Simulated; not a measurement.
# LiF (Fm-3m): Cr_Li, q = 0

One charge state (0) of a substitutional impurity in LiF (Fm-3m), run in a cell of 54 host atoms with 1 Li taken out and 1 Cr put in.

Program: an electronic-structure code. Level of theory: plane-wave PAW DFT, PBEsol; relaxation and single points of a defect supercell. Results are calculated unless marked as measured.

In doubt: warnings of the run leave room for a lower electronic state, so energies may not be the lowest and differences between runs may mislead.

### 1. Starting point

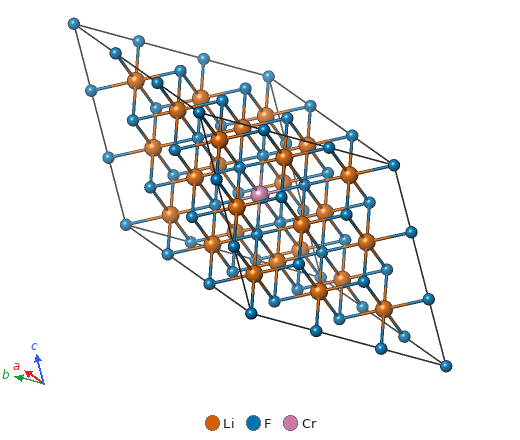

Start, viewed from a free direction; lithium orange, fluorine blue, chromium pink. Bonds to atoms that aren't drawn are left out. Some periodic images of atoms are drawn too.

The cell holds 54 atoms: 26 Li, 27 F and 1 Cr. Its edges and angles: a = 8.499 Å, b = 8.499 Å, c = 8.499 Å, α = 60.0°, β = 60.0°, γ = 60.0°. It derives from LiF (space group Fm-3m). Nearest the centre at fractional (0.667, 0.667, 0.333): Cr51 at 0.00 Å, F28 at 2.00 Å, F34 at 2.00 Å, F32 at 2.00 Å, F44 at 2.00 Å, F46 at 2.00 Å, F50 at 2.00 Å, Li13 at 2.83 Å.

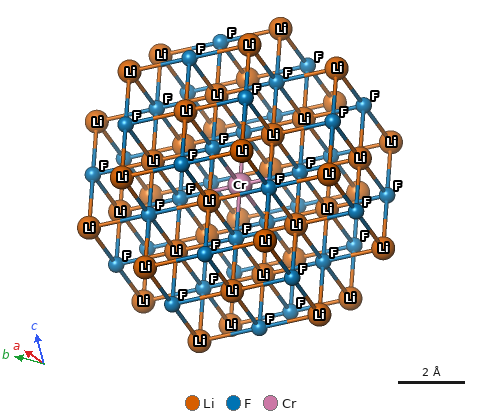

The atoms within 5 Å of the centre.

The host's dielectric constants go in as inputs: 2.09 for the electrons alone, 9.46 with the ions, from a response run on this crystal (DFPT, PBEsol) at that run's own cell.

The cell's shortest repeat is 8.5 Å.

The total moment is held at 1 μB.

### 2. Geometry, PBEsol

Each atom starts 0.05 Å or so off its site in a random direction: a symmetric start keeps its symmetry, and would miss off-centre moves and Jahn–Teller distortions. Forces are taken at one point at (¼, ¼, ¼). The electron count is odd, so at least one spin is unpaired; this run locks the moment at 1 μB.

q0_M1.relax/input.yaml reads:

```yaml
crystal:
  lattice:
    - [0.0, 6.00988155, 6.00988155]
    - [6.00988155, 0.0, 6.00988155]
    - [6.00988155, 6.00988155, 0.0]
  atoms:
    - { symbol: Li, position: [0.0, 0.0, 0.0] }
    - { symbol: F, position: [0.16666667, 0.16666667, 0.16666667] }
    - { symbol: Li, position: [0.0, 0.0, 0.33333333] }
    - { symbol: F, position: [0.16666667, 0.16666667, 0.5] }
    - { symbol: Li, position: [0.0, 0.0, 0.66666667] }
    - { symbol: F, position: [0.16666667, 0.16666667, 0.83333333] }
    - { symbol: Li, position: [0.0, 0.33333333, 0.0] }
    - { symbol: F, position: [0.16666667, 0.5, 0.16666667] }
    - { symbol: Li, position: [0.0, 0.33333333, 0.33333333] }
    - { symbol: F, position: [0.16666667, 0.5, 0.5] }
    - { symbol: Li, position: [0.0, 0.33333333, 0.66666667] }
    - { symbol: F, position: [0.16666667, 0.5, 0.83333333] }
    - { symbol: Li, position: [0.0, 0.66666667, 0.0] }
    - { symbol: F, position: [0.16666667, 0.83333333, 0.16666667] }
    - { symbol: Li, position: [0.0, 0.66666667, 0.33333333] }
    - { symbol: F, position: [0.16666667, 0.83333333, 0.5] }
    - { symbol: Li, position: [0.0, 0.66666667, 0.66666667] }
    - { symbol: F, position: [0.16666667, 0.83333333, 0.83333333] }
    - { symbol: Li, position: [0.33333333, 0.0, 0.0] }
    - { symbol: F, position: [0.5, 0.16666667, 0.16666667] }
    - { symbol: Li, position: [0.33333333, 0.0, 0.33333333] }
    - { symbol: F, position: [0.5, 0.16666667, 0.5] }
    - { symbol: Li, position: [0.33333333, 0.0, 0.66666667] }
    - { symbol: F, position: [0.5, 0.16666667, 0.83333333] }
    - { symbol: Li, position: [0.33333333, 0.33333333, 0.0] }
    - { symbol: F, position: [0.5, 0.5, 0.16666667] }
    - { symbol: Li, position: [0.33333333, 0.33333333, 0.33333333] }
    - { symbol: F, position: [0.5, 0.5, 0.5] }
    - { symbol: Li, position: [0.33333333, 0.33333333, 0.66666667] }
    - { symbol: F, position: [0.5, 0.5, 0.83333333] }
    - { symbol: Li, position: [0.33333333, 0.66666667, 0.0] }
    - { symbol: F, position: [0.5, 0.83333333, 0.16666667] }
    - { symbol: Li, position: [0.33333333, 0.66666667, 0.33333333] }
    - { symbol: F, position: [0.5, 0.83333333, 0.5] }
    - { symbol: Li, position: [0.33333333, 0.66666667, 0.66666667] }
    - { symbol: F, position: [0.5, 0.83333333, 0.83333333] }
    - { symbol: Li, position: [0.66666667, 0.0, 0.0] }
    - { symbol: F, position: [0.83333333, 0.16666667, 0.16666667] }
    - { symbol: Li, position: [0.66666667, 0.0, 0.33333333] }
    - { symbol: F, position: [0.83333333, 0.16666667, 0.5] }
    - { symbol: Li, position: [0.66666667, 0.0, 0.66666667] }
    - { symbol: F, position: [0.83333333, 0.16666667, 0.83333333] }
    - { symbol: Li, position: [0.66666667, 0.33333333, 0.0] }
    - { symbol: F, position: [0.83333333, 0.5, 0.16666667] }
    - { symbol: Li, position: [0.66666667, 0.33333333, 0.33333333] }
    - { symbol: F, position: [0.83333333, 0.5, 0.5] }
    - { symbol: Li, position: [0.66666667, 0.33333333, 0.66666667] }
    - { symbol: F, position: [0.83333333, 0.5, 0.83333333] }
    - { symbol: Li, position: [0.66666667, 0.66666667, 0.0] }
    - { symbol: F, position: [0.83333333, 0.83333333, 0.16666667] }
    - { symbol: Cr, position: [0.66666667, 0.66666667, 0.33333333], spin: 1.0 }
    - { symbol: F, position: [0.83333333, 0.83333333, 0.5] }
    - { symbol: Li, position: [0.66666667, 0.66666667, 0.66666667] }
    - { symbol: F, position: [0.83333333, 0.83333333, 0.83333333] }
  host:
    repeats: [3, 3, 3]
    atoms:
      - { symbol: Li, position: [0.0, 0.0, 0.0] }
      - { symbol: F, position: [0.5, 0.5, 0.5] }
basis:
  ecutwfc: 420
  xc_grid: 2
hamiltonian:
  xc: pbesol
  pseudopotentials: { kind: paw, paw: { folder: soft_1 }, xc_functional: pbe }
kpoints:
  mp_grid: { grid: [1, 1, 1], shift: [0.25, 0.25, 0.25] }
magnetization:
  spin_polarized: true
  initial_magnetization: 1
  spin_locking: { lock_magnetization: hard }
scf:
  occupations: { method: fixed }
  max_iter: 80
output:
  forces: true
  charged_corrections:
    epsilon: 2.09
    static_epsilon: 9.46
    defect_position: [0.666667, 0.666667, 0.333333]
relax:
  f_tol: 0.02
  max_steps: 80
  random_displacement: { amplitude: 0.05, seed: 5962 }
checkpoint:
  write: "../q0_M1.relax.run"
  compress: false
  write_wavefunctions: true
  write_every: 100000
```

On the command line:

```
$ dft run input.yaml --threads 4 --pin off --max-ram 7536MiB --backend cpu --events-out ev --progress --plain --runs-dir out
```

Numbers of over 12 decimals in the logs are rounded to 6 here.

Log:

```text
[... repeated set-up lines and file paths are left out, and long positions are rounded to six places ...]
Engine: dft, aarch64-unknown-linux-gnu
Pseudopotentials: kind: paw
Pseudopotential: Li, paw, valence charge 3, recommended cutoff 420 eV (normal), soft_1/Li.paw
Pseudopotential: F, paw, valence charge 7, recommended cutoff 420 eV (normal), soft_1/F.paw
Pseudopotential: Cr, paw, valence charge 14, recommended cutoff 420 eV (normal), soft_1/Cr.paw
Functional definition: PBEsol
  exchange = pbesol_x
  correlation = pbesol_c
Crystal: 54 atoms, lattice volume = 434.138 Å³
Basis set: ecut = 420 eV, 8441 PW (Γ), exchange–correlation on 120×120×120 points (8 copies of the dense FFT grid, shifted against one another)
Bands: 195, of which v1, the nominal top of the filled ones, is band 141 counted from 1 (140 counted from 0)
Symmetry: 1 space group operations
k-points: 1
Non-local potential: Li, projectors of the file, l = 0: 3, l = 1: 2, l = 2: 1
Non-local potential: F, projectors of the file, l = 0: 2, l = 1: 2, l = 2: 1
Non-local potential: Cr, projectors of the file, l = 0: 3, l = 1: 2, l = 2: 3, l = 3: 1
PAW form: soft (Blöchl's): semilocal exchange-correlation on the pseudo side does not see the compensation charge
PAW frozen core: F, regenerated for the run's functional, and the local potential with it (the file was generated under x = pbe(κ = 0.804, μ = 0.219515), c = pbe(β = 0.066725))
PAW frozen core: Cr, regenerated for the run's functional, and the local potential with it (the file was generated under x = pbe(κ = 0.804, μ = 0.219515), c = pbe(β = 0.066725))
PAW one-centre angular grid: Li, 110 points (default); XC on 64 Gauss nodes
PAW one-centre angular grid: F, 110 points (default); XC on 64 Gauss nodes
PAW one-centre angular grid: Cr, 590 points (default); XC on 64 Gauss nodes
Initial density: superposition of atomic densities (chi_scale 0.1, normalization cell, long waves kept (reshape's long-wave potential 0.60 eV rms))
Starting moments: Σ|m| = 1 μB on 1 of 54 sites
Initial wavefunctions: pseudopotential atomic-orbital guess
Functional: x = pbesol(κ = 0.804, μ = 0.123457), c = pbesol(β = 0.046)
SCF iter   1: F=—  HF=-30347.171142 eV  |F-HF|=—  |Δ(HF+E_count)|=         —  Δρ=1.54e-1 (↑1.22e-1 ↓1.54e-1)  dr2=4.87e2  dr2_m=1.25e0  M=1.000 μB ∫|m|=1.073 μB  β_m=0.30  ethr=3.10e-3  ⟨swp⟩=4.0  Hψ=1166  notcnv=0  defer=104
preconditioner: auto → Resta (q_TF=auto, 2.537 Å⁻¹)  ε∞=3.0  [insulator: Δε(μ)=0.053 eV  Ē_g=18.773 eV  n_scr=112 (ndim 8)  ℏωp=26.5 eV  f_vac=0.000  ε∞_Penn≈3.0]
spin=Collinear: Resta preconditioning applied to the charge; magnetization (m = ρ↑ − ρ↓) channel mixes plain (no charge-response kernel on spin).
SCF iter   2: F=—  HF=-30338.571998 eV  |F-HF|=—  |Δ(HF+E_count)|=    8.60e0  Δρ=1.00e-1 (↑1.00e-1 ↓7.89e-2)  dr2=2.12e2  dr2_m=5.74e-1  M=1.000 μB ∫|m|=1.013 μB  β_m=0.24  ethr=3.10e-3  ⟨swp⟩=3.5  Hψ=945  notcnv=0  defer=101
SCF iter   3: F=—  HF=-30313.848194 eV  |F-HF|=—  |Δ(HF+E_count)|=    2.47e1  Δρ=2.91e-2 (↑2.76e-2 ↓2.91e-2)  dr2=6.79e0  dr2_m=2.75e-1  M=1.000 μB ∫|m|=1.075 μB  β_m=0.35  ethr=3.10e-3  ⟨swp⟩=4.0  Hψ=711  notcnv=0  defer=103
SCF iter   4: F=—  HF=-30313.754298 eV  |F-HF|=—  |Δ(HF+E_count)|=   9.39e-2  Δρ=1.91e-2 (↑1.83e-2 ↓1.91e-2)  dr2=2.94e0  dr2_m=1.45e-1  M=1.000 μB ∫|m|=1.080 μB  β_m=0.68  ethr=2.42e-3  ⟨swp⟩=2.0  Hψ=525  notcnv=0  defer=102
SCF iter   5: F=—  HF=-30314.295382 eV  |F-HF|=—  |Δ(HF+E_count)|=   5.41e-1  Δρ=5.96e-3 (↑4.88e-3 ↓5.96e-3)  dr2=2.82e-1  dr2_m=1.09e-2  M=1.000 μB ∫|m|=1.089 μB  β_m=0.63  ethr=1.05e-3  ⟨swp⟩=3.0  Hψ=698  notcnv=0  defer=103
SCF iter   6: F=—  HF=-30314.264625 eV  |F-HF|=—  |Δ(HF+E_count)|=   3.08e-2  Δρ=2.27e-3 (↑1.62e-3 ↓2.27e-3)  dr2=2.96e-2  dr2_m=2.72e-3  M=1.000 μB ∫|m|=1.097 μB  β_m=0.75  ethr=1.00e-4  ⟨swp⟩=2.5  Hψ=637  notcnv=0  defer=105
SCF iter   7: F=—  HF=-30314.272385 eV  |F-HF|=—  |Δ(HF+E_count)|=   7.76e-3  Δρ=2.42e-3 (↑8.59e-4 ↓2.42e-3)  dr2=1.32e-2  dr2_m=5.64e-3  M=1.000 μB ∫|m|=1.106 μB  β_m=0.87  ethr=1.05e-5  ⟨swp⟩=3.0  Hψ=578  notcnv=0  defer=105
SCF iter   8: F=—  HF=-30314.280086 eV  |F-HF|=—  |Δ(HF+E_count)|=   7.70e-3  Δρ=1.59e-3 (↑8.19e-4 ↓1.59e-3)  dr2=8.33e-3  dr2_m=1.68e-3  M=1.000 μB ∫|m|=1.114 μB  β_m=0.88  ethr=4.70e-6  ⟨swp⟩=3.0  Hψ=582  notcnv=0  defer=105
SCF iter   9: F=—  HF=-30314.284398 eV  |F-HF|=—  |Δ(HF+E_count)|=   4.31e-3  Δρ=1.60e-3 (↑7.04e-4 ↓1.60e-3)  dr2=6.29e-3  dr2_m=2.76e-3  M=1.000 μB ∫|m|=1.127 μB  β_m=0.55  ethr=2.97e-6  ⟨swp⟩=3.0  Hψ=677  notcnv=0  defer=105
SCF iter  10: F=—  HF=-30314.287094 eV  |F-HF|=—  |Δ(HF+E_count)|=   2.70e-3  Δρ=7.13e-4 (↑3.29e-4 ↓7.13e-4)  dr2=1.15e-3  dr2_m=6.05e-4  M=1.000 μB ∫|m|=1.140 μB  β_m=0.97  ethr=2.24e-6  ⟨swp⟩=3.0  Hψ=583  notcnv=0  defer=105
SCF iter  11: F=—  HF=-30314.287339 eV  |F-HF|=—  |Δ(HF+E_count)|=   2.45e-4  Δρ=9.02e-4 (↑2.30e-4 ↓9.02e-4)  dr2=1.69e-3  dr2_m=7.50e-4  M=1.000 μB ∫|m|=1.132 μB  β_m=0.90  ethr=4.10e-7  ⟨swp⟩=3.0  Hψ=581  notcnv=0  defer=105
SCF iter  12: F=—  HF=-30314.288192 eV  |F-HF|=—  |Δ(HF+E_count)|=   8.54e-4  Δρ=4.11e-4 (↑1.29e-4 ↓4.11e-4)  dr2=3.17e-4  dr2_m=1.71e-4  M=1.000 μB ∫|m|=1.135 μB  β_m=0.95  ethr=4.10e-7  ⟨swp⟩=3.0  Hψ=581  notcnv=0  defer=105
SCF iter  13: F=—  HF=-30314.288593 eV  |F-HF|=—  |Δ(HF+E_count)|=   4.01e-4  Δρ=4.27e-4 (↑1.11e-4 ↓4.27e-4)  dr2=3.20e-4  dr2_m=1.85e-4  M=1.000 μB ∫|m|=1.136 μB  β_m=0.97  ethr=1.13e-7  ⟨swp⟩=2.5  Hψ=630  notcnv=0  defer=105
SCF iter  14: F=—  HF=-30314.289219 eV  |F-HF|=—  |Δ(HF+E_count)|=   6.26e-4  Δρ=4.87e-4 (↑9.30e-5 ↓4.87e-4)  dr2=4.00e-4  dr2_m=2.39e-4  M=1.000 μB ∫|m|=1.132 μB  β_m=0.46  ethr=1.13e-7  ⟨swp⟩=3.0  Hψ=628  notcnv=0  defer=105
SCF iter  15: F=-30314.290385 eV  HF=-30314.290260 eV  |F-HF|=1.24e-4  |Δ(HF+E_count)|=   1.04e-3  Δρ=4.77e-4 (↑9.06e-5 ↓4.77e-4)  dr2=3.38e-4  dr2_m=2.38e-4  M=1.000 μB ∫|m|=1.128 μB  β_m=0.42  ethr=1.13e-7  ⟨swp⟩=3.0  Hψ=579  notcnv=0  defer=105
SCF iter  16: F=-30314.291824 eV  HF=-30314.291699 eV  |F-HF|=1.25e-4  |Δ(HF+E_count)|=   1.44e-3  Δρ=4.75e-4 (↑8.61e-5 ↓4.75e-4)  dr2=3.18e-4  dr2_m=2.52e-4  M=1.000 μB ∫|m|=1.124 μB  β_m=1.00  ethr=1.13e-7  ⟨swp⟩=3.5  Hψ=695  notcnv=0  defer=105
SCF iter  17: F=-30314.292349 eV  HF=-30314.292226 eV  |F-HF|=1.23e-4  |Δ(HF+E_count)|=   5.27e-4  Δρ=3.56e-4 (↑9.46e-5 ↓3.56e-4)  dr2=1.77e-4  dr2_m=1.58e-4  M=1.000 μB ∫|m|=1.122 μB  β_m=1.00  ethr=1.13e-7  ⟨swp⟩=2.5  Hψ=630  notcnv=0  defer=105
[...]
iter 15 did not close the SCF: its close was put off for a magnetic moment that had not settled (scf_convergence_deferred on its scf_iter line)
SCF iter  15: F=-30315.140158 eV  HF=-30315.140158 eV  |F-HF|=4.82e-9  |Δ(HF+E_count)|=   1.16e-8  Δρ=9.38e-7 (↑9.38e-7 ↓9.30e-7)  dr2=2.78e-10  dr2_m=3.34e-9  M=1.000 μB ∫|m|=1.293 μB  β_m=1.00  ethr=1.00e-12  ⟨swp⟩=1.0  Hψ=968  notcnv=0
iter 16 did not close the SCF: its close was put off for a magnetic moment that had not settled (scf_convergence_deferred on its scf_iter line)
SCF iter  16: F=-30315.140158 eV  HF=-30315.140158 eV  |F-HF|=5.14e-9  |Δ(HF+E_count)|=   1.25e-8  Δρ=9.50e-7 (↑9.50e-7 ↓9.27e-7)  dr2=1.04e-10  dr2_m=3.46e-9  M=1.000 μB ∫|m|=1.293 μB  β_m=1.00  ethr=1.00e-12  ⟨swp⟩=1.0  Hψ=968  notcnv=0
iter 17 did not close the SCF: its close was put off for a magnetic moment that had not settled (scf_convergence_deferred on its scf_iter line)
SCF iter  17: F=-30315.140158 eV  HF=-30315.140158 eV  |F-HF|=5.35e-9  |Δ(HF+E_count)|=   8.41e-9  Δρ=9.59e-7 (↑9.59e-7 ↓9.35e-7)  dr2=2.97e-11  dr2_m=3.55e-9  M=1.000 μB ∫|m|=1.293 μB  β_m=1.00  ethr=1.00e-12  ⟨swp⟩=1.0  Hψ=968  notcnv=0
iter 18 did not close the SCF: its close was put off for a magnetic moment that had not settled (scf_convergence_deferred on its scf_iter line)
SCF iter  18: F=-30315.140158 eV  HF=-30315.140158 eV  |F-HF|=5.45e-9  |Δ(HF+E_count)|=   4.58e-9  Δρ=9.64e-7 (↑9.64e-7 ↓9.40e-7)  dr2=7.21e-12  dr2_m=3.60e-9  M=1.000 μB ∫|m|=1.293 μB  β_m=1.00  ethr=1.00e-12  ⟨swp⟩=1.0  Hψ=968  notcnv=0
iter 19 did not close the SCF: its close was put off for a magnetic moment that had not settled (scf_convergence_deferred on its scf_iter line)
SCF iter  19: F=-30315.140158 eV  HF=-30315.140158 eV  |F-HF|=5.46e-9  |Δ(HF+E_count)|=  1.46e-11  Δρ=9.65e-7 (↑9.65e-7 ↓9.40e-7)  dr2=9.77e-12  dr2_m=3.60e-9  M=1.000 μB ∫|m|=1.293 μB  β_m=1.00  ethr=1.00e-12  ⟨swp⟩=1.0  Hψ=687  notcnv=0
iter 20 did not close the SCF: its close was put off for a magnetic moment that had not settled (scf_convergence_deferred on its scf_iter line)
SCF iter  20: F=-30315.140158 eV  HF=-30315.140158 eV  |F-HF|=5.52e-9  |Δ(HF+E_count)|=   5.04e-9  Δρ=9.72e-7 (↑9.72e-7 ↓9.48e-7)  dr2=7.68e-12  dr2_m=3.66e-9  M=1.000 μB ∫|m|=1.293 μB  β_m=1.00  ethr=1.00e-12  ⟨swp⟩=1.0  Hψ=968  notcnv=0
iter 21 did not close the SCF: its close was put off for a magnetic moment that had not settled (scf_convergence_deferred on its scf_iter line)
SCF iter  21: F=-30315.140158 eV  HF=-30315.140158 eV  |F-HF|=5.09e-9  |Δ(HF+E_count)|=   2.49e-8  Δρ=9.35e-7 (↑9.35e-7 ↓9.12e-7)  dr2=1.79e-11  dr2_m=3.38e-9  M=1.000 μB ∫|m|=1.293 μB  β_m=1.00  ethr=1.00e-12  ⟨swp⟩=1.0  Hψ=969  notcnv=0
iter 22 did not close the SCF: its close was put off for a magnetic moment that had not settled (scf_convergence_deferred on its scf_iter line)
SCF iter  22: F=-30315.140158 eV  HF=-30315.140158 eV  |F-HF|=4.29e-9  |Δ(HF+E_count)|=   4.67e-8  Δρ=8.60e-7 (↑8.60e-7 ↓8.37e-7)  dr2=2.46e-11  dr2_m=2.85e-9  M=1.000 μB ∫|m|=1.293 μB  β_m=1.00  ethr=1.00e-12  ⟨swp⟩=1.0  Hψ=1193  notcnv=0
SCF iter  23: F=-30315.140157 eV  HF=-30315.140157 eV  |F-HF|=2.24e-9  |Δ(HF+E_count)|=   1.20e-7  Δρ=6.21e-7 (↑6.21e-7 ↓6.17e-7)  dr2=4.71e-11  dr2_m=1.50e-9  M=1.000 μB ∫|m|=1.293 μB  ethr=1.00e-12  ⟨swp⟩=1.0  Hψ=1195  notcnv=0
The SCF converged. Along the directions that its mixing steps explored, a Ritz value of the dielectric operator 1 − χ₀K read negative at each of the last 4 readings (its real part and the size of its imaginary part sum to between -0.017 and -0.0085).
SCF 9 converged in 23 iterations: F = -30315.140157 eV  dr2 = 4.71e-11
relax step   9: F+E_penalty+E_count = -30315.14015744 eV  Δ(F+E_penalty+E_count) = -5.325e-4 eV  max|allowed force component| = 7.194e-3 eV/Å  Δτ_max = 0.0040 Å  (23 SCF iters, accepted)
NSCF: frozen V_eff on 1 k-points
the band table was solved once a step of the walk had ended and its energy, with any forces and stress, was formed, with the checks that follow a solve (1872 applications of the Hamiltonian). They found nothing against the state; [...]
SCF converged after 23 iterations
Magnetization: 1.0000 μB (141.0000 up, 140.0000 down)
Absolute magnetization: 1.4376 μB (∫|ρ↑−ρ↓|, with the PAW one-centre terms)
Spin contamination: 0.3040 ħ² per cell (⟨S²⟩ above its minimum at these occupations)
Per-site moments (μB) at R_I (Å): [(-0.000135691, 0.788178), (-7.305715508825302e-5, 0.820726), (-1.0371426401825223e-6, 0.824344), [... 51 left out ...]
Free energy (F): -30315.140157 eV
Harris-Foulkes:  -30315.140157 eV  (|F-HF|=2.24e-9)
Internal energy: -30315.140157 eV  (E = F + TS)
E sigma→0 (E₀):  -30315.140157 eV
Fermi energy:    9.177719 (↑ 8.767496, ↓ 9.177719) eV
--- Per-component energies (eV) ---
  E_band       = -3242.674376
  E_kinetic    = 6118.778093
  E_local      = -19191.524904  (includes V_loc(G=0)·N_el)
  E_nonlocal   = 1914.407298
  E_hartree    = 6860.752503
  E_xc         = -2421.778468
  E_vxc        = -3126.996595  (∫ρ·V_xc dr)
  E_paw        = -7141.113806  (= ΣΔE_a)
  E_vpaw       = -2678.869323  (= ΣTr[D̂ρ^β])
  E_aug_tail   = 0.026439  (compensation charges beyond the density's cutoff)
  E_ewald      = -16455.993264
  E_core_change = 1.305952  (= ΣΔE_core)
  E_smearing   = -0.000000  (= −TS)
  E_closure    = -0.000000  (closes the sum)
  Σ components = -30315.140157   (vs F -30315.140157, Δ=0.00e0)
--- Forces (eV/Å), atoms counted from 1 ---
  atom   1  Li     0.00177175    -0.00065169     0.00138884
  atom   2  F     -0.00047997    -0.00034908     0.00065415
  [... 25 atoms left out ...]
  atom  28  F     -0.00469750    -0.00303470     0.00230619
  [... 3 atoms left out ...]
  atom  32  F     -0.00413659     0.00321335    -0.00327303
  [... 1 atom left out ...]
  atom  34  F      0.00719371     0.00328949     0.00359765
  atom  35  Li    -0.00069474     0.00278750     0.00006014
  [... 8 atoms left out ...]
  atom  44  F     -0.00636066    -0.00357247    -0.00381675
  [... 1 atom left out ...]
  atom  46  F      0.00436113    -0.00283809     0.00311418
  atom  47  Li     0.00056149     0.00179768    -0.00161575
  [... 2 atoms left out ...]
  atom  50  F      0.00429342     0.00308639    -0.00132192
  atom  51  Cr    -0.00124416    -0.00077732    -0.00135331
  [... 1 atom left out ...]
  atom  53  Li    -0.00154682    -0.00047283     0.00015898
  [... 1 atom left out ...]
  max |Σ_I F_I| component: 2.70e-7 eV/Å
--- Band table (eV) ---
  k-point 0 ↑: bands = ["-62.1323", "-38.7531", "-38.7320", "-38.7236", [... 187 left out ...] "18.6553", "18.9473", "18.9949", "19.0010"]
  k-point 0 ↓: bands = ["-61.2788", "-38.7533", "-38.7322", "-38.7237", [... 187 left out ...] "18.6726", "19.0239", "19.0273", "19.0591"]
--- Relaxed structure (9 steps of the walk, 8 accepted, 0 SCFs on fresh bases) ---
  F+E_penalty+E_count = -30315.14015744 eV   max|allowed force component| = 7.194e-3 eV/Å
  atoms:
    - { symbol: Li, position: [0.000771, 0.002879, -0.002054] }
    - { symbol: F, position: [0.165642, 0.167593, 0.166533] }
    [... 25 atoms left out ...]
    - { symbol: F, position: [0.490801, 0.489966, 0.511003] }
    [... 3 atoms left out ...]
    - { symbol: F, position: [0.490818, 0.845166, 0.155718] }
    [... 1 atom left out ...]
    - { symbol: F, position: [0.489930, 0.843215, 0.509140] }
    - { symbol: Li, position: [0.331321, 0.666188, 0.670099] }
    [... 8 atoms left out ...]
    - { symbol: F, position: [0.841679, 0.491684, 0.157443] }
    [... 1 atom left out ...]
    - { symbol: F, position: [0.840799, 0.489726, 0.510848] }
    - { symbol: Li, position: [0.665815, 0.332165, 0.668536] }
    [... 2 atoms left out ...]
    - { symbol: F, position: [0.840794, 0.844932, 0.155567] }
    - { symbol: Cr, position: [0.665805, 0.667458, 0.333293] }
    [... 1 atom left out ...]
    - { symbol: Li, position: [0.665764, 0.667238, 0.668194] }
    [... 1 atom left out ...]
```

Elapsed: 4.5 min, on 4 threads of Arm Neoverse V1, shared host; peak memory 1.3 GiB; 17 min of CPU time.

(Part 1 of 2 ends here.)

[Logs are printed without paths, hosts, clocks, repeated set-up lines and the standing remarks that a program may print on its own settings, such as how far it seeks lower states.]

[Hosts, paths, dates, database ids (printed as entryN), source tags and the programs' standing remarks are cut or masked in the printed files.]

[A defect's name tells the site on which it was built; relaxed atoms can leave that site.]

[For some hosts the program warned that the k-mesh of the response run may be too coarse for force constants and the static dielectric constant; such warnings are not shown here.]
